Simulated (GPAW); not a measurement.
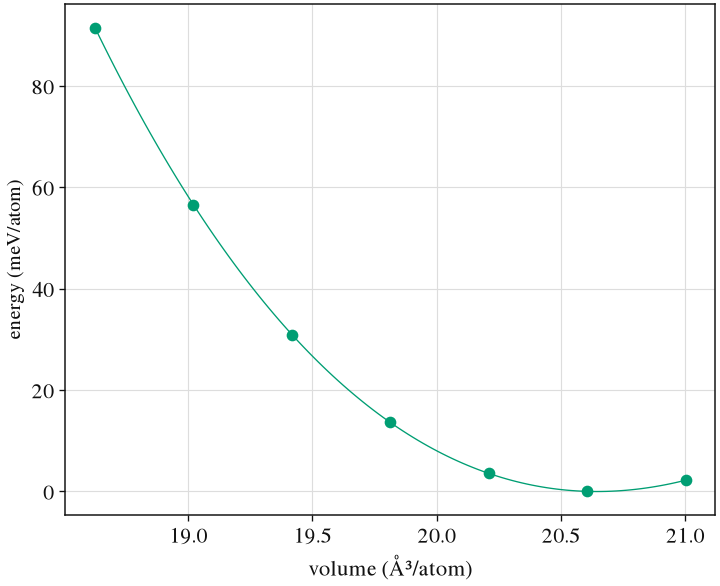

The figure shows the energy against volume for SnPt, space group P6_3/mmc (No. 194).

The given structure:
```yaml
crystal:
  lattice:
    - [4.10140, 0.00000, 0.00000]
    - [-2.05070, 3.55192, 0.00000]
    - [0.00000, 0.00000, 5.44050]
  atoms:
    - { symbol: Pt, position: [0.00000, 0.00000, 0.50000] }
    - { symbol: Pt, position: [0.00000, 0.00000, 0.00000] }
    - { symbol: Sn, position: [0.66667, 0.33333, 0.75000] }
    - { symbol: Sn, position: [0.33333, 0.66667, 0.25000] }
```

Method: PAW DFT in plane waves, on a grid or in atomic orbitals, no spin polarisation; energies at scaled volumes of the given cell, shape and fractions fixed, counted from the fit's minimum, third-order Birch-Murnaghan fit (GPAW 26.7.0). Level: PBE. Hubbard U: Pt d 3.5 eV.

- k mesh: 5×5×3
- occupations: Fermi–Dirac
- smearing width: 0.05 eV
- potentials: GPAW PAW data sets (gpaw data 1.2.1)
- wave cutoff: 600 eV
- program settings: basis pw

From this curve and the settings, what does the calculation give for the pressure at the same points?

The pressure falls from 16.15 GPa at volume 18.63 Å³/atom to −2.00 GPa at 21.00 Å³/atom, and changes sign near 20.64 Å³/atom.

| volume (Å³/atom) | pressure (GPa) |
| --- | --- |
| 18.63 | 16.15 |
| 19.02 | 12.14 |
| 19.42 | 8.59 |
| 19.81 | 5.45 |
| 20.21 | 2.67 |
| 20.61 | 0.20 |
| 21.00 | −2.00 |

Note: coarse k mesh; spin-orbit coupling left out, heavy elements; shape and atomic fractions are frozen while scaling, which makes layered, chain and framework solids too stiff.

Timing: the PBE+U equation of state behind this (4 atoms in its input) took 4.4 min of wall time on one thread of Arm Neoverse V2. The host was shared with other jobs.
